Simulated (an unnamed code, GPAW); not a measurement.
# Polarisability and absorbance of two-dimensional ZnF2 (model structure), part 2 of 2

Wanted: the polarisability per area and the absorbance of a ZnF2 (model structure) sheet. The structure is a model built here, which may or may not match a known phase. The cell is first relaxed with the unnamed code.

GPAW 26.7.0; DFT, PBE, plane-wave PAW (GPAW data sets), scalar-relativistic, RPA, optical limit.

So far: Starting point; Relaxation.

**3. Ground state**

First the ground state: is it a metal or has it a gap?

This step: DFT, PBE, plane-wave PAW (GPAW data sets), scalar-relativistic, ground state (GPAW 26.7.0).

The cell differs from the one that the last finished run ended in (c 27.809 → 18.668 Å).

Contents of gs.py:

```python
from ase import Atoms
from ase.dft.bandgap import bandgap
from gpaw import GPAW, PW, FermiDirac

atoms = Atoms(['Zn', 'F', 'F'],
              cell=[[3.405888391000, 0.000000000000, 0.000000000000],
                    [0.000000000000, 3.405888391000, 0.000000000000],
                    [0.000000000000, 0.000000000000, 18.667500000000]],
              scaled_positions=[[1.000000000000, 0.000000000000, 0.500000000000],
                                [0.500000000000, 1.000000000000, 0.549157149200],
                                [1.000000000000, 0.500000000000, 0.450842850800]],
              pbc=[True, True, False])
atoms.calc = GPAW(mode=PW(500), xc='PBE', kpts={'size': (7, 7, 1), 'gamma': True},
                  occupations=FermiDirac(0.05), maxiter=150, txt='gs.txt')
print('energy (eV)', atoms.get_potential_energy())
print('Fermi level (eV)', atoms.calc.get_fermi_level())
print('valence electrons', atoms.calc.get_number_of_electrons())
print('gap (eV)', bandgap(atoms.calc, output=None)[0])
print('direct gap (eV)', bandgap(atoms.calc, direct=True, output=None)[0])
atoms.calc.write('gs.gpw')
```

The run is started by

```console
> OMP_NUM_THREADS=1 python gs.py
```

Numbers of over 12 decimals in the logs are rounded to 6 here.

Output:

```text
__  _  _
 | _ |_)|_||  |
 |__||  | ||/\| - 26.7.0

Versions:
  Python: 3.12.14
  ASE:    3.29.0
  Numpy:  2.5.5
  Scipy:  1.18.1
  Libxc:  7.0.0

Input parameters:
  mode=PW(ecut=500.0),
  kpts=MonkhorstPack(size=(7, 7, 1), gamma=True),
  maxiter=150,
  occupations=Occupations(name='fermi-dirac', width=0.05, fixmagmom=False),
  xc=XC(name='PBE')

Diagonalizing LCAO Hamiltonian
Converting LCAO to pw mode
   .-------.
  /|       |
 * |       |
 | |       |
 | |       |
 | |       |
 | |       |
 | |       |
 | |       |
 | |       |
 | |       |
 | |       |
 | | F     |
 Zn|       |
 |F|       |
 | |       |
 | |       |
 | |       |
 | |       |
 | |       |
 | |       |
 | |       |
 | |       |
 | .-------.
 |/       /
 *-------*

Atoms  # Å, Bohr magnetons
|   | symbol |        x |        y |         z |    initial magnetic moments |
| 0 |     Zn | 3.405888 | 0.000000 |  9.333750 | ( 0.0000,  0.0000,  0.0000) |
| 1 |      F | 1.702944 | 3.405888 | 10.251391 | ( 0.0000,  0.0000,  0.0000) |
| 2 |      F | 3.405888 | 1.702944 |  8.416109 | ( 0.0000,  0.0000,  0.0000) |

Unit cell  # Å
| periodic |        x |        y |         z |   lengths |    angles |
|      yes | 3.405888 | 0.000000 |  0.000000 |  3.405888 | 90.000000 |
|      yes | 0.000000 | 3.405888 |  0.000000 |  3.405888 | 90.000000 |
|       no | 0.000000 | 0.000000 | 18.667500 | 18.667500 | 90.000000 |

Number of symmetries: 8
Symmetry operations  # r_c * U_cc + t_c -> r_c
|   | kind |            matrix            |
| 0 |  E   |  1, 0, 0,  0, 1, 0,  0, 0, 1 |
| 1 |  σ   |  1, 0, 0,  0,-1, 0,  0, 0, 1 |
| 2 |  C2  |  0, 1, 0,  1, 0, 0,  0, 0,-1 |
| 3 |  S4  |  0, 1, 0, -1, 0, 0,  0, 0,-1 |
| 4 |  S4  |  0,-1, 0,  1, 0, 0,  0, 0,-1 |
| 5 |  C2  |  0,-1, 0, -1, 0, 0,  0, 0,-1 |
| 6 |  σ   | -1, 0, 0,  0, 1, 0,  0, 0, 1 |
| 7 |  C2  | -1, 0, 0,  0,-1, 0,  0, 0, 1 |

BZ-sampling:
  Number of BZ points: 49
  Number of IBZ points: 10

  Monkhorst-Pack size: [7, 7, 1]
  Monkhorst-Pack shift: [0, 0, 0]

K-points  # in reciprocal-cell coordinates
|   |                                coordinates |     weight |
| 0 | (  0.00000000,   0.00000000,   0.00000000) | 0.02040816 |
| 1 | (  0.14285714,   0.00000000,   0.00000000) | 0.08163265 |
| 2 | (  0.14285714,   0.14285714,   0.00000000) | 0.08163265 |
| 3 | (  0.28571429,   0.00000000,   0.00000000) | 0.08163265 |
| 4 | (  0.28571429,   0.14285714,   0.00000000) | 0.16326531 |
| 5 | (  0.28571429,   0.28571429,   0.00000000) | 0.08163265 |
| 6 | (  0.42857143,   0.00000000,   0.00000000) | 0.08163265 |
| 7 | (  0.42857143,   0.14285714,   0.00000000) | 0.16326531 |
| 8 | (  0.42857143,   0.28571429,   0.00000000) | 0.16326531 |
| 9 | (  0.42857143,   0.42857143,   0.00000000) | 0.08163265 |

Plane wave coefficients: 5518
Cutoff: 500.0 eV

Spin-components: 1 (collinear spins)
Bands:           17
Projectors:      16
Spin-degeneracy: 2
Datatype:        complex128

Parallelization:
  kpt:    1
  domain: 1
  band:   1

Density:
  Valence electrons: 26.0
  Components: 1
  Grid points: [18 18 98]
  Charge: 0.0  # |e|

Potential:
  Grid points: [18 18 98]

species:
  Zn:
    name:    Zinc
    id:
    Z:       30.0
    valence: 12
    core:    18
    charge:  0.0  # [|e|]
    compensation charges:
      type: gauss
      rc: 0.37  # [Å]
      lmax: 2
    cutoffs:
      filter: 2.14  # [Å]
      core: 2.28  # [Å]
    projectors
    | kind |    occ | energy [eV] | rcut [Å] |
    |   4s |  2.000 |      -5.977 |    1.286 |
    |   4p |  0.000 |      -1.117 |    1.270 |
    |   3d | 10.000 |     -10.142 |    1.180 |
    |    s |        |      21.234 |    1.286 |
    |    p |        |      26.095 |    1.270 |
    |    d |        |      17.070 |    1.180 |

    Using partial waves for Zn as LCAO basis

  F:
    name:    Fluorine
    id:
    Z:       9.0
    valence: 7
    core:    2
    charge:  0.0  # [|e|]
    compensation charges:
      type: gauss
      rc: 0.20  # [Å]
      lmax: 2
    cutoffs:
      filter: 1.14  # [Å]
      core: 0.74  # [Å]
    projectors
    | kind |    occ | energy [eV] | rcut [Å] |
    |   2s |  2.000 |     -29.898 |    0.635 |
    |   2p |  5.000 |     -11.110 |    0.635 |
    |    s |        |      -2.687 |    0.635 |
    |    p |        |      16.102 |    0.635 |
    |    d |        |       0.000 |    0.635 |

    Using partial waves for F as LCAO basis

Reference energy: -54289.488223  # eV

eigensolver:
  PPCG
  Converge bands: occupied
  niter=2

density mixing:
  MSR1-Mixer
  Pratt-step length: 0.05
  Maximum mixing coefficient: 0.75
  Old densities: 10
  SVD Regularization: 0.005
  Good broyden scale: 1.0
  Trust region scale: 1.0
  Backstep threshold: 4.0
  History deletion threshold: 6.0
  Fourier metric: weight=20.0, sigma=0.015

occupation numbers:
  Fermi-Dirac:
    width: 0.0500  # eV

poisson solver:
  ecut: 4000.0  # eV

xc functional:
  name: PBE with 2 nearest neighbor stencil

convergence criteria:
- Maximum [total energy] change in last 3 cyles: 0.0005 eV / valence electron
- Maximum integral of absolute [dens]ity change: 0.0001 electrons / valence electron
- Maximum integral of absolute [eigenst]ate change: 4e-08 eV^2 / valence electron
maximum number of iterations: 150

SCF iterations
|iter     |      energy | eigst |  dens |
|iter:   1||  -12.618660 | -0.09 |       |
|iter:   2||  -12.218970 | -1.04 | -1.06 |
|iter:   3||  -11.040243 | +0.01 | -1.11 |
|iter:   4||  -11.026158 | -2.43 | -1.56 |
|iter:   5||  -11.025283 | -2.65 | -1.87 |
|iter:   6||  -11.025638c| -4.16 | -2.80 |
|iter:   7||  -11.025675c| -4.99 | -3.32 |
|iter:   8||  -11.025677c| -5.99 | -3.82 |
|iter:   9||  -11.025678c| -6.84 | -4.44c|
|iter:  10||  -11.025678c| -7.68c| -5.16c|

Converged in 10 steps
Energy contributions relative to reference atoms: (reference = -54289.488223)

Energy contributions:
  Kinetic:          26.868305
  Coulomb:         -24.193235
  Zero:              0.462654
  External:          0.000000
  Xc:              -14.163402
  Entropy:          -0.000000
  Spinorbit:         0.000000
  ----------------------------
  Free energy:     -11.025678
  Extrapolated:    -11.025678

dipole moment: (-16.408503, -16.408503, 0.000003)  # |e|*Ang

Fermi level: -5.099
Eigenvalues  # (at kpt = [0.000, 0.000, 0.000])
| band index |      eig [eV] | occ [0-2] |
|          0 |       -27.816 |     2.000 |
|        ... |               |           |
|          5 |       -10.868 |     2.000 |
|          6 |        -9.926 |     2.000 |
|          7 |        -8.781 |     2.000 |
|          8 |        -8.781 |     2.000 |
|          9 |        -8.627 |     2.000 |
|         10 |        -7.400 |     2.000 |
|         11 |        -7.400 |     2.000 |
|         12 |        -7.314 |     2.000 |
|         13 |        -2.787 |     0.000 |
|         14 |         0.234 |     0.000 |
|         15 |         1.321 |     0.000 |
|         16 |         1.959 |     0.000 |

Gap: 4.418 eV
Transition (v -> c):
  (s=0, k=2, n=12, [0.14, 0.14, 0.00]) -> (s=0, k=0, n=13, [0.00, 0.00, 0.00])
Direct/indirect transitions are different
Direct gap: 4.527 eV
Transition at: (s=0, k=0, n=12, [0.00, 0.00, 0.00])
vacuum-level: 1.510  # V

--- standard output ---
energy (eV) -11.025678
Fermi level (eV) -5.099313
valence electrons 26.0
gap (eV) 4.417551
direct gap (eV) 4.526992
```

This step gave:

| Quantity | Value |
| --- | --- |
| energy | -11.03 eV |
| Fermi energy | -5.099 eV |
| gap on the k-mesh | 4.418 eV |
| direct gap on the mesh | 4.527 eV |
| electrons | 26 |

There is a gap, 4.42 eV on this mesh (points off the mesh can give less), so no carriers' term is needed.

**4. Bands for the response**

At the fixed density, many empty bands are solved on the mesh of the response, since the spectrum sums over them.

This step: DFT, PBE, plane-wave PAW (GPAW data sets), scalar-relativistic, bands at fixed density (GPAW 26.7.0).

Contents of nscf.py:

```python
from ase.dft.bandgap import bandgap
from gpaw import GPAW, FermiDirac

calc = GPAW('gs.gpw').fixed_density(kpts={'size': (17, 17, 1), 'gamma': True}, nbands=56, convergence={'bands': 50},
                                    occupations=FermiDirac(0.001), txt='nscf.txt')
print('gap (eV)', bandgap(calc, output=None)[0])
print('direct gap (eV)', bandgap(calc, direct=True, output=None)[0])
print('top band over the Fermi level (eV)', min(calc.get_eigenvalues(kpt=k)[49] for k in range(len(calc.get_ibz_k_points()))) - calc.get_fermi_level())
calc.write('full.gpw', mode='all')
```

The run is started by

```console
> OMP_NUM_THREADS=1 python nscf.py
```

Output:

```text
Diagonalizing LCAO Hamiltonian
Converting LCAO to pw mode
convergence criteria:
- Maximum integral of absolute [eigenst]ate change: 4e-08 eV^2 / valence electron
maximum number of iterations: 150

SCF iterations
|iter     |      energy | eigst |  dens |
|iter:   1||             | +3.76 |       |
|iter:   2||             | +2.56 |       |
|iter:   3||             | +1.93 |       |
|iter:   4||             | +1.05 |       |
|iter:   5||             | +0.41 |       |
|iter:   6||             | -0.56 |       |
|iter:   7||             | -1.22 |       |
|iter:   8||             | -2.13 |       |
|iter:   9||             | -2.78 |       |
|iter:  10||             | -3.61 |       |
|iter:  11||             | -4.10 |       |
|iter:  12||             | -4.77 |       |
|iter:  13||             | -5.22 |       |
|iter:  14||             | -5.84 |       |
|iter:  15||             | -6.33 |       |
|iter:  16||             | -6.97 |       |
|iter:  17||             | -7.35 |       |
|iter:  18||             | -7.70c|       |
SCF steps: 18
  __  _  _
 | _ |_)|_||  |
 |__||  | ||/\| - 26.7.0

Versions:
  Python: 3.12.14
  ASE:    3.29.0
  Numpy:  2.5.5
  Scipy:  1.18.1
  Libxc:  7.0.0

Input parameters:
  mode=PW(ecut=500.0),
  convergence={'bands': 50},
  gpts=array([18, 18, 98]),
  kpts=MonkhorstPack(size=(17, 17, 1), gamma=True),
  maxiter=150,
  nbands=56,
  occupations=Occupations(name='fermi-dirac', width=0.001, fixmagmom=False),
  parallel={},
  xc=XC(name='PBE')

--- standard output ---
gap (eV) 4.418450
direct gap (eV) 4.526992
top band over the Fermi level (eV) 21.004534
```

**5. Dielectric function, RPA**

Transitions between filled and empty bands, summed over the zone, give the optical response, so mesh, band count and broadening shape it.

The induced potential is part of this response.

This step: DFT, PBE, plane-wave PAW (GPAW data sets), scalar-relativistic, RPA, optical limit (GPAW 26.7.0).

Contents of df.py:

```python
from gpaw.response.df import DielectricFunction

df = DielectricFunction('full.gpw', frequencies={'type': 'nonlinear', 'domega0': 0.03, 'omega2': 8},
                        ecut=60,
                        eta=0.1,
                        nbands=50,
                        truncation='2D',
                        txt='df.txt')
for direction in ['x', 'z']:
    df.get_polarizability(xc='RPA', direction=direction, filename=f'df_{direction}.csv')
```

The run is started by

```console
> OMP_NUM_THREADS=1 python df.py
```

Output:

```text
Using integrator: PointIntegrator
NonLinearFrequencyDescriptor(from 0.000 to 46.898 eV, 457 points)
Nonperiodic BCs:  [False False  True]
Using integrator: PointIntegrator
NonLinearFrequencyDescriptor(from 0.000 to 46.898 eV, 457 points)
Nonperiodic BCs:  [False False  True]

Calculating chi0 body with:
    Ground state adapter containing:
    Number of spins: 1
    Number of kpoints: 289
    Number of irreducible kpoints: 45
    Number of completely occupied states: 13
    Number of partially occupied states: 13

    Linear response parametrization:
    q_c: [0.0, 0.0, 0.0]
    Number of frequency points: 457
    Planewave cutoff: 60.0
    Number of bands: 50
    Number of planewaves: 211
    Broadening (eta): 0.1

Integrating chi0 body.

Symmetries of q_c:
    Direct symmetries (Uq -> q): 8
    Indirect symmetries (TUq -> q): 8
In total 16 allowed symmetries.

45 groups of equivalent kpoints. 84.429066% reduction.

Integral kind: spectral function

Calculating chi0 optical extensions with:
    Ground state adapter containing:
    Number of spins: 1
    Number of kpoints: 289
    Number of irreducible kpoints: 45
    Number of completely occupied states: 13
    Number of partially occupied states: 13

    Linear response parametrization:
    Number of frequency points: 457
    Planewave cutoff: 60.0
    Number of bands: 50
    Number of planewaves: 211
    Broadening (eta): 0.1
Integrating chi0 head and wings.

Symmetries of q_c:
    Direct symmetries (Uq -> q): 8
    Indirect symmetries (TUq -> q): 8
In total 16 allowed symmetries.

45 groups of equivalent kpoints. 84.429066% reduction.

Integral kind: spectral function wings
```

This step gave:

| Item | Value |
| --- | --- |
| static polarisability along x | 0.3565 Å |

Some rows of df_x.csv (energy; Re and Im without local fields; Re and Im with them):

```text
0.000000, 0.369108, 0.000000, 0.356503, 0.000000
0.429336, 0.370062, 0.000447, 0.357432, 0.000435
0.878195, 0.373158, 0.000942, 0.360450, 0.000918
1.347938, 0.378918, 0.001529, 0.366067, 0.001492
1.840057, 0.388216, 0.002286, 0.375142, 0.002233
2.356191, 0.402613, 0.003369, 0.389209, 0.003294
2.898142, 0.425227, 0.005160, 0.411338, 0.005053
3.467895, 0.463661, 0.008926, 0.449012, 0.008755
4.067647, 0.545837, 0.022460, 0.529612, 0.022005
4.699832, 0.686799, 0.343650, 0.672427, 0.333632
5.367152, 0.356315, 0.346317, 0.345107, 0.349321
6.072622, 0.364044, 0.281759, 0.348760, 0.285084
6.819608, 0.363695, 0.244262, 0.339855, 0.249265
7.611886, 0.424298, 0.280144, 0.392203, 0.280026
8.453705, 0.371639, 0.260091, 0.310219, 0.251964
9.349861, 0.333448, 0.518142, 0.309836, 0.451941
10.305790, 0.263720, 0.457060, 0.254233, 0.400581
11.327680, 0.090642, 0.499551, 0.121675, 0.471102
12.422601, 0.085594, 0.403813, 0.082483, 0.392248
13.598673, 0.074473, 0.371697, 0.063239, 0.343321
14.865263, 0.062833, 0.479474, 0.080678, 0.417173
```

The absorbance of the free sheet, E ∥ x has structure finer than the step of the table below, so its rows give means over 1 eV, whole bins alone (the curve runs from 0 to 15.0 eV). Peaks (eV: height): 7.9: 1.79, 11.1: 3.68.

Values under the direct gap are tails of Lorentzian lines. Table of absorbance of the free sheet, E ∥ x by photon energy; means over each step:

| photon energy (eV) | absorbance of the free sheet, E ∥ x (%) |
| --- | --- |
| 1 | 7.5e-4 |
| 2 | 0.00338 |
| 3 | 0.0113 |
| 4 | 0.0791 |
| 5 | 1.04 |
| 6 | 1.04 |
| 7 | 1.08 |
| 8 | 1.49 |
| 9 | 2.03 |
| 10 | 2.43 |
| 11 | 3.23 |
| 12 | 3.08 |
| 13 | 2.97 |
| 14 | 3.02 |

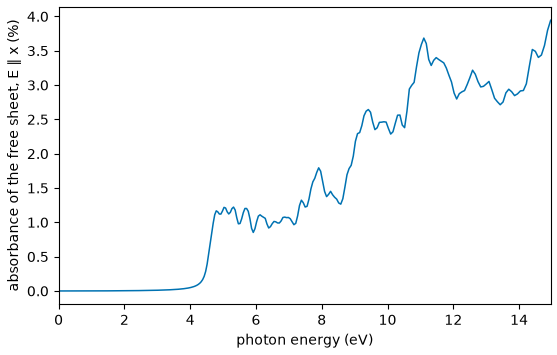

Absorbance of the free sheet, E ∥ x against photon energy.

The Im polarisability per area has structure finer than the step of the table below, so its rows give means over 1 eV, whole bins alone (the curve runs from 0 to 15.0 eV). Peaks (eV: height): E ∥ x 4.8: 0.387, 7.9: 0.363, 9.4: 0.453, 11.1: 0.541; E ∥ z 7.5: 0.0614, 8.5: 0.0544, 13.3: 0.139, 14.2: 0.134.

Values under the direct gap are tails of Lorentzian lines. The Im polarisability per area by photon energy; means over each step:

| photon energy (eV) | E ∥ x (Å) | E ∥ z (Å) |
| --- | --- | --- |
| 1 | 0.00107 | 1.7e-4 |
| 2 | 0.00258 | 3.8e-4 |
| 3 | 0.00579 | 7.5e-4 |
| 4 | 0.0296 | 0.00313 |
| 5 | 0.330 | 0.0279 |
| 6 | 0.275 | 0.0343 |
| 7 | 0.244 | 0.0416 |
| 8 | 0.297 | 0.0459 |
| 9 | 0.359 | 0.0410 |
| 10 | 0.392 | 0.0337 |
| 11 | 0.476 | 0.0348 |
| 12 | 0.416 | 0.0654 |
| 13 | 0.370 | 0.116 |
| 14 | 0.349 | 0.123 |

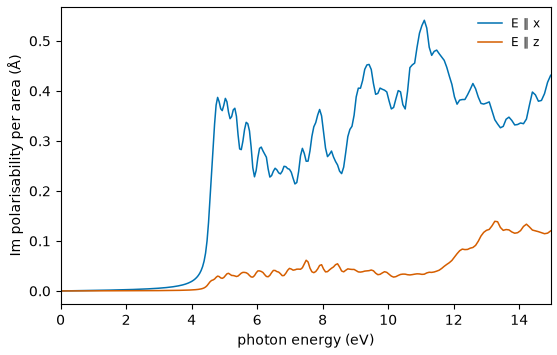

Im polarisability per area against photon energy.

The Re polarisability per area by photon energy:

| photon energy (eV) | E ∥ x (Å) | E ∥ z (Å) |
| --- | --- | --- |
| 0 | 0.356 | 0.143 |
| 1 | 0.362 | 0.144 |
| 2 | 0.379 | 0.147 |
| 3 | 0.417 | 0.152 |
| 4 | 0.516 | 0.164 |
| 5 | 0.486 | 0.173 |
| 6 | 0.359 | 0.166 |
| 7 | 0.329 | 0.164 |
| 8 | 0.269 | 0.147 |
| 9 | 0.403 | 0.149 |
| 10 | 0.223 | 0.156 |
| 11 | 0.223 | 0.183 |
| 12 | 0.0383 | 0.222 |
| 13 | 0.0415 | 0.213 |
| 14 | 0.0685 | 0.186 |

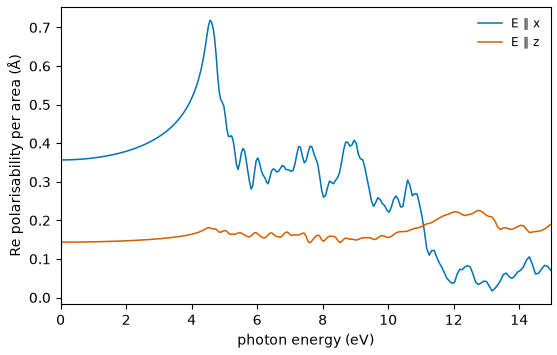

Re polarisability per area, plotted against photon energy.

**6. Outcome**

| Quantity | Value |
| --- | --- |
| static polarisability along x | 0.357 Å |

At this level (PBE, RPA) the ZnF2 sheet has a static in-plane polarisability of 0.36 Å and absorbs 0.0 % of green light at normal incidence. On the mesh the gap is 4.42 eV and the least direct gap 4.53 eV, so on this mesh the band edges lie at different points. Excitons and phonon-assisted transitions are missing; PBE gaps are as a rule too small, which pulls the onset down and the polarisability up. The sum runs over mesh points, so small or evenly spaced maxima can still be ripples of the mesh. GPAW gives the polarisability directly, with the Coulomb interaction cut off across the sheet. In this version of GPAW the matrix elements of the optical limit are incomplete, which can lower ε − 1 by up to a tenth where first-row anions or d states rule, and shift it by more in d metals. Besides steps told in other documents, this task had 1 run with a known fault of program or setting; those not told in a step above aren't shown.

[Machine, clock and banner lines and Python warnings are left out of the logs.]

[Logs are printed without paths, hosts, clocks, repeated set-up lines and the standing remarks that a program may print on its own settings, such as how far it seeks lower states.]

[Hosts, paths, dates, database ids (printed as entryN), source tags and the programs' standing remarks are cut or masked in the printed files.]
